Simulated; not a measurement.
# How the atoms sit in VPbO₃

VPbO₃ in the tetragonal space group P4mm, with a = 3.796 Å and c = 4.741 Å. The picture shows the structure after relaxing cell and atoms with PBE with D4 dispersion.

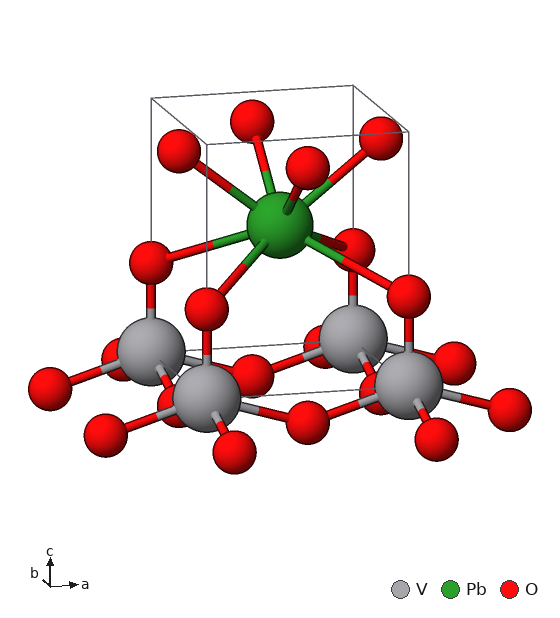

Thin lines mark the conventional cell. Atoms beyond the cell are drawn where they complete the neighbours of those inside.

Each V has five O neighbours, one at 1.65 Å and four at 1.98 Å. Around each Pb lie eight O, four at 2.42 Å and four at 2.87 Å. Taken together, the bonds run through the whole crystal in three dimensions.

The conventional cell holds 1 formula unit in 68.3 Å³, which makes a density of 7.44 g/cm³.

The run (cell relaxation, PBE+D4, spin-polarised, VPbO3, 10 atoms, k-mesh 6×6×6, cutoff 420 eV) took 59 s on 8 threads of Arm Neoverse V1, shared host.
